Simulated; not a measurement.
Single-point calculation, with input and output: W18SiSe36 (charge +1) (part 1 of 2)

System: W18SiSe36 (defect cell, 55 atoms in the cell, total charge +1).
Method: DFT PBE, scalar-relativistic, plane waves, PAW, spin-polarised.

The structure derives from an entry of the Crystallography Open Database.

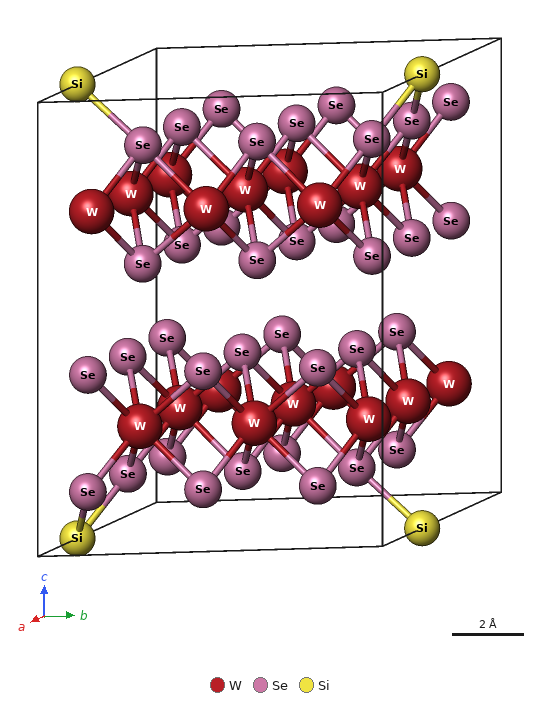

*The structure (ball-and-stick view of the cell of the calculation, seen slightly off an axis).*

Near neighbours in the crystal (not all of them lie inside the picture): W has 6 Se at 2.53 to 2.55 Å; Se has 3 W at 2.53 to 2.55 Å; Se has 1 Si at 2.50 to 2.55 Å and 3 W at 2.54 to 2.55 Å; Si has 6 Se at 2.50 to 2.55 Å.

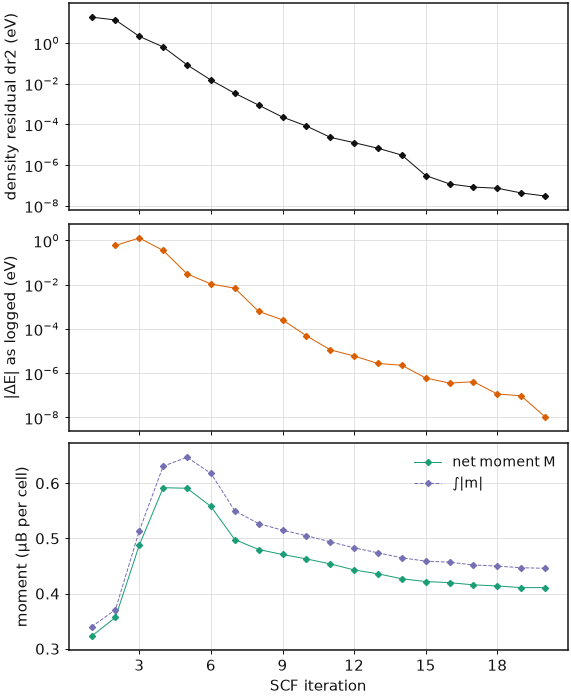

*Convergence of the self-consistent field: density residual dr2, size of the energy change and magnetic moment against the SCF iteration.*

The residual falls at every step. The net moment goes from 0.3 to 0.4 μB per cell.

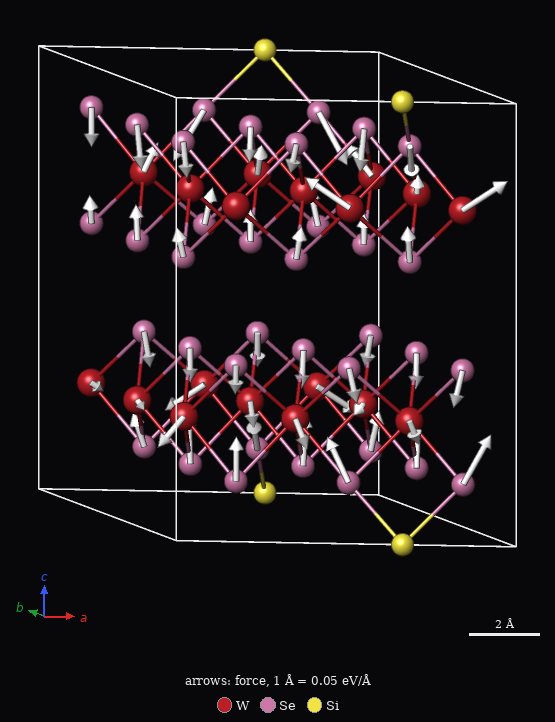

*Forces on the atoms as white arrows (ball-and-stick view of the cell of the calculation, seen slightly off an axis).*

The largest act on Se42, Se45 (0.09 eV/Å); Se34 (0.08 eV/Å); W13, W16 (0.08 eV/Å); Se32 (0.08 eV/Å), among others. Atoms are counted from 1 in the order of the input and aren't labelled in the picture. 

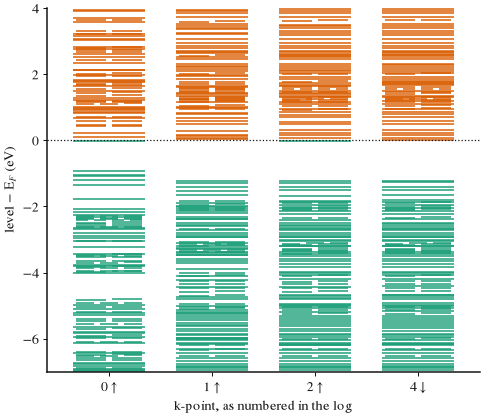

*Kohn–Sham levels near the Fermi level (dotted) at the few k-points that the log prints; levels within 0.02 eV of each other stand side by side.*

The system is metallic on the full mesh.

The input that produced these results follows, with the program's output.

## The input
```yaml
crystal:
  lattice:
    - [9.87, 0.0, 0.0]
    - [-4.935, 8.547671, 0.0]
    - [0.0, 0.0, 12.97]
  atoms:
    - { symbol: W, position: [0.1111024575, 0.219043997, 0.2561993292] }
    - { symbol: W, position: [0.1074462732, 0.5500600082, 0.2544936528] }
    - { symbol: W, position: [0.1077129461, 0.8855652605, 0.2543807849] }
    - { symbol: W, position: [0.4384668682, 0.2187741, 0.2562161173] }
    - { symbol: W, position: [0.4393352039, 0.5484669001, 0.2569629481] }
    - { symbol: W, position: [0.4403284722, 0.8815483791, 0.2556555125] }
    - { symbol: W, position: [0.7743798837, 0.2187560471, 0.255020028] }
    - { symbol: W, position: [0.7731689019, 0.5502970072, 0.2544638551] }
    - { symbol: W, position: [0.7715317479, 0.8812107541, 0.2556380999] }
    - { symbol: W, position: [0.2221348545, 0.1142131664, 0.7454755408] }
    - { symbol: W, position: [0.2228482373, 0.4496614637, 0.7453935831] }
    - { symbol: W, position: [0.2197506472, 0.7810975058, 0.7436647699] }
    - { symbol: W, position: [0.5587741662, 0.1181903118, 0.7441686371] }
    - { symbol: W, position: [0.5573815644, 0.4497911182, 0.7453643372] }
    - { symbol: W, position: [0.5557481598, 0.781260993, 0.7447874263] }
    - { symbol: W, position: [0.8901186665, 0.1184414278, 0.7441767389] }
    - { symbol: W, position: [0.8908742429, 0.4513351983, 0.7429291868] }
    - { symbol: W, position: [0.8920030802, 0.7808421179, 0.7436616635] }
    - { symbol: Se, position: [0.1126598093, 0.2272672136, 0.6154092782] }
    - { symbol: Se, position: [0.1123941929, 0.560393467, 0.6137159349] }
    - { symbol: Se, position: [0.1121484057, 0.8936697019, 0.6138236592] }
    - { symbol: Se, position: [0.4449460063, 0.2271836845, 0.6154900201] }
    - { symbol: Se, position: [0.4451309317, 0.5598013445, 0.6153313671] }
    - { symbol: Se, position: [0.444952537, 0.8936541401, 0.6155839261] }
    - { symbol: Se, position: [0.7794726339, 0.2284220137, 0.6134969986] }
    - { symbol: Se, position: [0.7785157195, 0.5603561597, 0.6136766824] }
    - { symbol: Se, position: [0.7792436708, 0.8935982903, 0.6157146381] }
    - { symbol: Se, position: [0.2188569427, 0.1072452461, 0.1244165191] }
    - { symbol: Se, position: [0.2192293862, 0.4396229912, 0.1246973333] }
    - { symbol: Se, position: [0.2182495453, 0.772760292, 0.1249540525] }
    - { symbol: Se, position: [0.5498256924, 0.1065327397, 0.1261404041], spin: 0.2 }
    - { symbol: Se, position: [0.5507498813, 0.439586872, 0.1247886162] }
    - { symbol: Se, position: [0.5502906931, 0.7702689451, 0.1251606457], spin: 0.2 }
    - { symbol: Se, position: [0.8870780273, 0.1065879312, 0.1263188045] }
    - { symbol: Se, position: [0.8852684931, 0.4401602914, 0.1244194202] }
    - { symbol: Se, position: [0.884778384, 0.7727156365, 0.1247066105] }
    - { symbol: Se, position: [0.1120895915, 0.2271529375, 0.8750430847] }
    - { symbol: Se, position: [0.1111499272, 0.560295638, 0.8750437461] }
    - { symbol: Se, position: [0.1115876884, 0.8925780366, 0.8754065115] }
    - { symbol: Se, position: [0.4454647221, 0.2270904861, 0.8748361861] }
    - { symbol: Se, position: [0.4450965191, 0.5596977242, 0.875351846] }
    - { symbol: Se, position: [0.4435041042, 0.893489316, 0.8737650715], spin: 0.2 }
    - { symbol: Se, position: [0.7799755714, 0.2294786756, 0.8746933303], spin: 0.2 }
    - { symbol: Se, position: [0.7796064451, 0.5602161599, 0.8750973638] }
    - { symbol: Se, position: [0.7804411453, 0.893354448, 0.8736026349] }
    - { symbol: Se, position: [0.2183154246, 0.1061451109, 0.3860580838] }
    - { symbol: Se, position: [0.2179928514, 0.4394820985, 0.3862369801] }
    - { symbol: Se, position: [0.2176015478, 0.7726400658, 0.3843906551] }
    - { symbol: Se, position: [0.5511596102, 0.1061761683, 0.3842019059] }
    - { symbol: Se, position: [0.5519087226, 0.4394865014, 0.3861638197] }
    - { symbol: Se, position: [0.5509086488, 0.7714074753, 0.3863208536] }
    - { symbol: Se, position: [0.8854711767, 0.1062172381, 0.3840313172] }
    - { symbol: Se, position: [0.8852114381, 0.4400803216, 0.3845639887] }
    - { symbol: Se, position: [0.8852704219, 0.7725768199, 0.3845017873] }
    - { symbol: Si, position: [0.6657324728, 5.61534e-05, 7.20402e-05], spin: 0.2 }
magnetization:
  spin_polarized: true
total_charge: 1
basis:
  ecutwfc: 420
  fft_grid_basis: typed
kpoints:
  mp_grid: { grid: [3, 3, 1] }
hamiltonian:
  xc: pbe
  pseudopotentials: { kind: paw }
scf:
  occupations: { method: gaussian, width: 0.05 }
output:
  forces: true
  stress: false
  eigenvalues: true
  bader: true
  write_density: true
  volumetric_format: npy
  populations: true
```

Launched with:
```bash
dft run input.yaml --threads 8 --pin off --max-ram 16384MiB --backend cpu --events-out ev --progress --plain --runs-dir out
```

## What the program printed
```
Engine: dft, aarch64-unknown-linux-gnu
Pseudopotentials: kind: paw
Pseudopotential: W, paw, valence charge 14, recommended cutoff 420 eV (normal), W.paw
Pseudopotential: Se, paw, valence charge 16, recommended cutoff 420 eV (normal), Se.paw
Pseudopotential: Si, paw, valence charge 4, recommended cutoff 420 eV (normal), Si.paw
Functional definition: PBE
  parameter kappa = 0.804
  parameter beta = 0.06672455060314922
  exchange = pbe_x(kappa = kappa, mu = beta*pi^2/3)
  correlation = pbe_c(beta = beta)
Crystal: 55 atoms, lattice volume = 1094.221 Å³
Basis set: ecut = 420 eV, 21415 PW (Γ), exchange–correlation on 144×144×180 points (8 copies of the dense FFT grid, shifted against one another)
Bands: 500, of which v1, the nominal top of the filled ones, is band 416 counted from 1 (415 counted from 0)
Symmetry: 1 space group operations
Space group: P1 (ITA 1), of the structure as read, at distance tolerance 1.0e-4 Å
Magnetic group: BNS 1.1 (UNI 1), of the structure as read, at distance tolerance 1.0e-4 Å
k-points: 5 of 9 (time reversal used)
Non-local potential: W, projectors of the file, l = 0: 3, l = 1: 2, l = 2: 2, l = 3: 1
Non-local potential: Se, projectors of the file, l = 0: 2, l = 1: 2, l = 2: 3, l = 3: 1
Non-local potential: Si, projectors of the file, l = 0: 2, l = 1: 2, l = 2: 2
PAW form: soft (Blöchl's): semilocal exchange-correlation on the pseudo side does not see the compensation charge
PAW one-centre angular grid: W, 590 points (default); XC on 64 Gauss nodes
PAW one-centre angular grid: Se, 590 points (default); XC on 64 Gauss nodes
PAW one-centre angular grid: Si, 110 points (default); XC on 64 Gauss nodes
Initial density: superposition of atomic densities (chi_scale 0.1, normalization cell, long waves kept (reshape's long-wave potential 0.16 eV rms))
Starting moments: Σ|m| = 1 μB on 5 of 55 sites
Initial wavefunctions: pseudopotential atomic-orbital guess
Functional: x = pbe(κ = 0.804, μ = 0.2195149727645171), c = pbe(β = 0.06672455060314922)
iter 1 solved again at ethr=2.22e-3 eV; its pass at ethr=3.10e-3 eV (dr2=1.84e1 eV) is discarded
SCF iter   1: F=—  HF=-384490.156985 eV  |F-HF|=—  |Δ(HF+E_count)|=         —  Δρ=1.63e-2 (↑1.63e-2 ↓1.63e-2)  dr2=1.85e1  dr2_m=2.11e-2  M=0.323 μB ∫|m|=0.340 μB  β_m=0.30  ethr=2.22e-3  ⟨swp⟩=1.0  Hψ=23949  notcnv=0
Mixer restart at iter 1: flushing history
preconditioner: auto → Kerker (q_TF=auto, 2.606 Å⁻¹)  [metal: Δε(μ)=0.006 eV  Ē_g=8.834 eV  σ=0.050 eV  W_gap=0.06  n_scr=316 (ndim 8)  ℏωp=20.3 eV  f_vac=0.019  D(μ)=18.75/eV (n_scr^D=96)]
spin=Collinear: Kerker preconditioning applied to the charge; magnetization (m = ρ↑ − ρ↓) channel mixes plain (no charge-response kernel on spin).
SCF iter   2: F=—  HF=-384489.571318 eV  |F-HF|=—  |Δ(HF+E_count)|=   5.86e-1  Δρ=1.26e-2 (↑1.26e-2 ↓1.26e-2)  dr2=1.35e1  dr2_m=1.10e-2  M=0.357 μB ∫|m|=0.371 μB  β_m=0.65  ethr=2.22e-3  ⟨swp⟩=2.0  Hψ=5574  notcnv=0
SCF iter   3: F=—  HF=-384488.302381 eV  |F-HF|=—  |Δ(HF+E_count)|=    1.27e0  Δρ=3.17e-3 (↑3.17e-3 ↓3.13e-3)  dr2=2.10e0  dr2_m=4.64e-4  M=0.488 μB ∫|m|=0.514 μB  β_m=0.69  ethr=1.62e-3  ⟨swp⟩=3.1  Hψ=7102  notcnv=0
SCF iter   4: F=—  HF=-384487.955619 eV  |F-HF|=—  |Δ(HF+E_count)|=   3.47e-1  Δρ=1.89e-3 (↑1.89e-3 ↓1.79e-3)  dr2=6.33e-1  dr2_m=4.16e-4  M=0.592 μB ∫|m|=0.631 μB  β_m=0.82  ethr=2.53e-4  ⟨swp⟩=3.9  Hψ=7012  notcnv=0  defer=76
SCF iter   5: F=—  HF=-384487.925129 eV  |F-HF|=—  |Δ(HF+E_count)|=   3.05e-2  Δρ=7.90e-4 (↑7.90e-4 ↓7.72e-4)  dr2=8.36e-2  dr2_m=1.50e-4  M=0.591 μB ∫|m|=0.647 μB  β_m=0.79  ethr=7.62e-5  ⟨swp⟩=2.8  Hψ=9085  notcnv=0  defer=636
SCF iter   6: F=—  HF=-384487.935741 eV  |F-HF|=—  |Δ(HF+E_count)|=   1.06e-2  Δρ=4.71e-4 (↑4.71e-4 ↓4.30e-4)  dr2=1.49e-2  dr2_m=2.01e-4  M=0.558 μB ∫|m|=0.618 μB  β_m=0.89  ethr=1.01e-5  ⟨swp⟩=2.0  Hψ=8808  notcnv=0  defer=674
SCF iter   7: F=—  HF=-384487.942593 eV  |F-HF|=—  |Δ(HF+E_count)|=   6.85e-3  Δρ=1.83e-4 (↑1.83e-4 ↓1.58e-4)  dr2=3.33e-3  dr2_m=3.03e-5  M=0.498 μB ∫|m|=0.550 μB  β_m=0.89  ethr=1.80e-6  ⟨swp⟩=2.0  Hψ=7687  notcnv=0  defer=688
SCF iter   8: F=—  HF=-384487.943206 eV  |F-HF|=—  |Δ(HF+E_count)|=   6.12e-4  Δρ=1.03e-4 (↑9.24e-5 ↓1.03e-4)  dr2=8.74e-4  dr2_m=5.98e-6  M=0.480 μB ∫|m|=0.527 μB  β_m=0.87  ethr=4.00e-7  ⟨swp⟩=2.0  Hψ=8969  notcnv=0  defer=693
SCF iter   9: F=—  HF=-384487.943460 eV  |F-HF|=—  |Δ(HF+E_count)|=   2.54e-4  Δρ=4.70e-5 (↑4.39e-5 ↓4.70e-5)  dr2=2.25e-4  dr2_m=3.50e-6  M=0.471 μB ∫|m|=0.515 μB  β_m=0.91  ethr=1.05e-7  ⟨swp⟩=2.0  Hψ=6264  notcnv=0  defer=694
SCF iter  10: F=—  HF=-384487.943509 eV  |F-HF|=—  |Δ(HF+E_count)|=   4.88e-5  Δρ=2.93e-5 (↑2.37e-5 ↓2.93e-5)  dr2=8.20e-5  dr2_m=1.83e-6  M=0.463 μB ∫|m|=0.505 μB  β_m=0.93  ethr=2.70e-8  ⟨swp⟩=2.0  Hψ=8679  notcnv=0  defer=698
SCF iter  11: F=—  HF=-384487.943520 eV  |F-HF|=—  |Δ(HF+E_count)|=   1.13e-5  Δρ=1.89e-5 (↑1.89e-5 ↓1.33e-5)  dr2=2.27e-5  dr2_m=1.79e-6  M=0.454 μB ∫|m|=0.494 μB  β_m=0.96  ethr=9.87e-9  ⟨swp⟩=2.0  Hψ=6279  notcnv=0  defer=700
SCF iter  12: F=—  HF=-384487.943526 eV  |F-HF|=—  |Δ(HF+E_count)|=   5.92e-6  Δρ=1.44e-5 (↑1.44e-5 ↓1.17e-5)  dr2=1.24e-5  dr2_m=1.17e-6  M=0.443 μB ∫|m|=0.483 μB  β_m=0.98  ethr=2.74e-9  ⟨swp⟩=2.0  Hψ=6801  notcnv=0  defer=700
SCF iter  13: F=—  HF=-384487.943529 eV  |F-HF|=—  |Δ(HF+E_count)|=   2.73e-6  Δρ=1.14e-5 (↑1.14e-5 ↓8.24e-6)  dr2=6.59e-6  dr2_m=6.29e-7  M=0.436 μB ∫|m|=0.474 μB  β_m=0.99  ethr=1.50e-9  ⟨swp⟩=2.0  Hψ=7827  notcnv=0  defer=701
SCF iter  14: F=—  HF=-384487.943531 eV  |F-HF|=—  |Δ(HF+E_count)|=   2.26e-6  Δρ=7.10e-6 (↑7.10e-6 ↓6.95e-6)  dr2=3.04e-6  dr2_m=2.48e-7  M=0.427 μB ∫|m|=0.465 μB  β_m=0.86  ethr=7.93e-10  ⟨swp⟩=2.4  Hψ=9007  notcnv=0  defer=700
SCF iter  15: F=—  HF=-384487.943532 eV  |F-HF|=—  |Δ(HF+E_count)|=   6.03e-7  Δρ=4.10e-6 (↑3.34e-6 ↓4.10e-6)  dr2=2.99e-7  dr2_m=1.05e-7  M=0.422 μB ∫|m|=0.459 μB  β_m=0.93  ethr=3.66e-10  ⟨swp⟩=2.4  Hψ=8852  notcnv=0  defer=700
SCF iter  16: F=—  HF=-384487.943532 eV  |F-HF|=—  |Δ(HF+E_count)|=   3.54e-7  Δρ=3.15e-6 (↑3.15e-6 ↓2.65e-6)  dr2=1.16e-7  dr2_m=7.48e-8  M=0.420 μB ∫|m|=0.457 μB  β_m=0.97  ethr=3.59e-11  ⟨swp⟩=2.9  Hψ=9149  notcnv=0  defer=700
SCF iter  17: F=—  HF=-384487.943532 eV  |F-HF|=—  |Δ(HF+E_count)|=   4.10e-7  Δρ=2.18e-6 (↑2.18e-6 ↓1.53e-6)  dr2=8.09e-8  dr2_m=2.90e-8  M=0.416 μB ∫|m|=0.452 μB  β_m=0.98  ethr=1.40e-11  ⟨swp⟩=3.0  Hψ=10419  notcnv=0  defer=700
SCF iter  18: F=—  HF=-384487.943532 eV  |F-HF|=—  |Δ(HF+E_count)|=   1.14e-7  Δρ=1.71e-6 (↑1.71e-6 ↓1.05e-6)  dr2=7.13e-8  dr2_m=1.59e-8  M=0.414 μB ∫|m|=0.450 μB  β_m=0.99  ethr=9.73e-12  ⟨swp⟩=3.0  Hψ=9547  notcnv=0  defer=700
SCF iter  19: F=—  HF=-384487.943533 eV  |F-HF|=—  |Δ(HF+E_count)|=   9.48e-8  Δρ=6.32e-7 (↑6.32e-7 ↓6.23e-7)  dr2=4.17e-8  dr2_m=1.58e-9  M=0.411 μB ∫|m|=0.447 μB  β_m=0.94  ethr=8.58e-12  ⟨swp⟩=3.0  Hψ=10324  notcnv=0  defer=700
SCF iter  20: F=-384487.943533 eV  HF=-384487.943533 eV  |F-HF|=2.14e-8  |Δ(HF+E_count)|=   1.06e-8  Δρ=4.31e-7 (↑3.64e-7 ↓4.31e-7)  dr2=2.95e-8  dr2_m=1.55e-10  M=0.411 μB ∫|m|=0.446 μB  ethr=5.02e-12  ⟨swp⟩=7.3  Hψ=20523  notcnv=0
SCF 1 converged in 20 iterations: F = -384487.943533 eV  dr2 = 2.95e-8
  greatest PAW one-centre occupation: 1.000 electrons in one spin orbital (limit 2), on the Se atom at site 42 (counted from 0), in its partial waves of l = 2
SCF converged after 20 iterations
Magnetization: 0.4107 μB (415.7053 up, 415.2947 down)
Absolute magnetization: 0.4468 μB (∫|ρ↑−ρ↓|, with the PAW one-centre terms)
Spin contamination: 0.0080 ħ² per cell (⟨S²⟩ above its minimum at these occupations)
Per-site moments (μB) at R_I (Å): [(0.010092480501825794, 1.0417055557938801), (0.000760791261681949, 1.0469735387429802), (0.0011283375274142536, 1.0461431744090672), (0.010021952857756042, 1.041737226639891), (0.03780485111962715, 1.0428229651578882), (0.009817204767115431, 1.0446035168538583), (0.007456258076977518, 1.0437113312775472), (0.0007722511250759539, 1.0470675078211058), (0.010095653682520394, 1.0441224957918935), (0.0011624202900281583, 1.0459064573945713), (0.0007940743281807458, 1.0467503593801868), (0.009944063189517167, 1.041791849546566), (0.009802076814534185, 1.0446535364174756), (0.0007661197014929659, 1.0467616625710996), (0.00734814857357627, 1.0437560104050658), (0.010060408801906208, 1.0442248128255176), (0.03774102926811171, 1.0428441052135426), (0.010179447913349798, 1.0417155332903365), (0.0009500312136589092, 1.0442248128255176), (0.0004652693137607951, 1.0430765502640766), (0.00040273971778557316, 1.0417155332903365), (0.0009570847701555455, 1.0446535364174756), (0.0002469473216348837, 1.0437560104050658), (0.0002604706714725325, 1.0474375659312334), (0.0005598254479753852, 1.0459261285351655), (0.0004501257613552716, 1.0428441052135426), (0.00027337983189512383, 1.0477870501226583), (8.050477476302992e-5, 1.0461431744090672), (0.0013845399447277179, 1.0469735387429802), (0.0007483945042264579, 1.0473305395239536), (0.0006725278739493022, 1.0344631258062815), (0.001386449248885559, 1.0470675078211058), (0.006763069944047033, 1.0468163594470485), (0.0006651225794985532, 1.0322756756067162), (-3.748387466228536e-5, 1.0476839930638269), (0.0007382674240375621, 1.047356539967971), (0.0007434263385490049, 1.0472126702260083), (0.0013871609619045347, 1.0467503593801868), (7.815420576067193e-5, 1.0459064573945713), (0.0007441665873212124, 1.047091805051097), (-3.992723719670697e-5, 1.0475847776799645), (0.0006612408411683074, 1.0348696193170939), (0.006778847868680823, 1.0467972795670386), (0.0013900691594450135, 1.0467616625710996), (0.0006884122590233866, 1.0332191622129536), (0.0004098101095187802, 1.0417055557938801), (0.000463139533521878, 1.0428229651578882), (0.0009568817600952588, 1.0446035168538583), (0.000259911451258763, 1.0474470807727638), (0.0004738478564992665, 1.0431249775967526), (0.0005464414450665468, 1.0459288461340146), (0.0002720717818243688, 1.0479286520649236), (0.0002476383364770301, 1.0437113312775472), (0.0009441791990676419, 1.0441224957918935), (0.044513662225750344, 1.0322756756067162)]
Free energy (F): -384487.943533 eV
Harris-Foulkes:  -384487.943533 eV  (|F-HF|=2.14e-8)
Internal energy: -384487.917793 eV  (E = F + TS)
E sigma→0 (E₀):  -384487.930663 eV
Entropy (-TS):   -0.025739 eV (-0.468 meV/atom)
Fermi energy:    14.086986 eV
--- Per-component energies (eV) ---
  E_band       = -14963.173517
  E_kinetic    = 12438.799488
  E_local      = -101757.804162  (includes V_loc(G=0)·N_el)
  E_nonlocal   = -21387.747191
  E_hartree    = 49015.839601
  E_xc         = -8623.762169
  E_vxc        = -7897.695926  (∫ρ·V_xc dr)
  E_paw        = -223454.644888  (= ΣΔE_a)
  E_vpaw       = 5609.617771  (= ΣTr[D̂ρ^β])
  E_aug_tail   = -0.022510  (compensation charges beyond the density's cutoff)
  E_ewald      = -90718.575962
  E_smearing   = -0.025739  (= −TS)
  E_closure    = 0.000000  (closes the sum)
  E_deformation_potential = 19.151366  (in the stress; not in F)
  Σ components = -384487.943533   (vs F -384487.943533, Δ=0.00e0)
```

The run behind this (55 atoms in its input) took 17 min of wall time on 8 threads of Arm Neoverse N1, with a peak memory of 9 GiB. The host was shared, so the time is rough. The program was a development build.
